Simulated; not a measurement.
# FeCu₂GeSe₄: which moments are parallel?

FeCu₂GeSe₄ in the tetragonal space group I4̄2m. Collinear spins, r²SCAN+U. Red arrows stand for moments up, blue ones for moments down; the arrows' direction in space is only a way to draw them. Other atoms are drawn small. Thin lines mark a cell that repeats in the calculation.

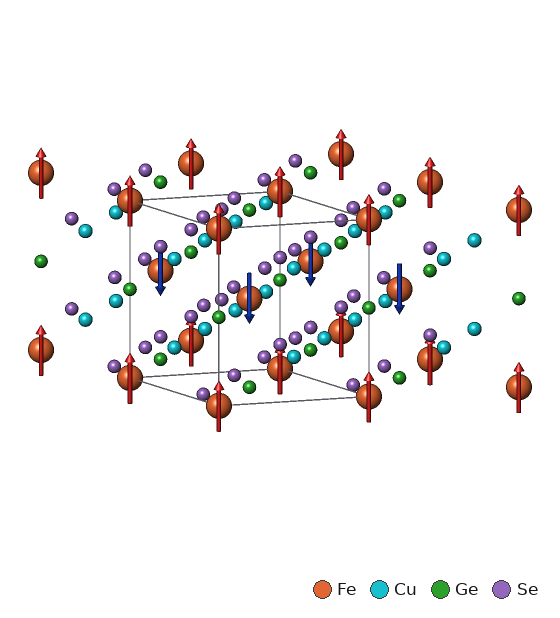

The Fe atoms carry 3.40 μB each, as the program attributes them to the atoms. Counted once each, as many moments point up as down, so the order is antiferromagnetic; the picture shows some atoms more than once. Seen from any one Fe atom, all four Fe at 5.64 Å are antiparallel; of the 8 Fe at 6.86 Å, 4 are parallel and 4 antiparallel. One run doesn't tell whether another order has a lower energy.

Run time: 5.4 min on 4 threads of Arm Neoverse V1, shared host (SCF, r2SCAN+U, spin-polarised, FeCu2GeSe4, 16 atoms, k-mesh 6×6×3, cutoff 500 eV).
